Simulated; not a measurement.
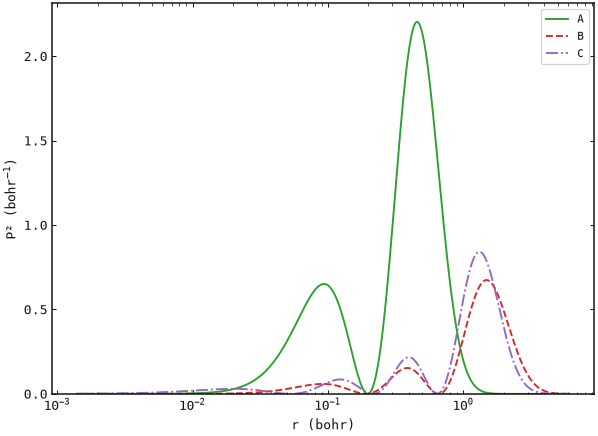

Kr⁺ (Z = 36, 35 electrons); electrons: [Ar] 3d10 4s2 4p5 (4p1/2: 2, 4p3/2: 3). Level of theory: Dirac Kohn-Sham, LDA (Slater exchange, Perdew-Wang correlation), spin-unpolarised, spherical densities, point nucleus. Computed with the in-house radial solver.

The plot shows the radial probability densities P² (large components) of 4p1/2, 3p1/2 and 4s.

Question: Which curve belongs to which orbital?

Answer: A is 3p1/2; B is 4p1/2; C is 4s. 3p1/2: outer maximum at 0.457 bohr, ⟨r⟩ = 0.534 bohr, 1 node, eigenvalue −212.0 eV; 4s: outer maximum at 1.32 bohr, ⟨r⟩ = 1.53 bohr, 3 nodes, eigenvalue −34.1 eV; 4p1/2: outer maximum at 1.49 bohr, ⟨r⟩ = 1.80 bohr, 2 nodes, eigenvalue −20.2 eV.

Cost: the run behind this needed 0.14 s of wall time on one thread (processor not recorded).
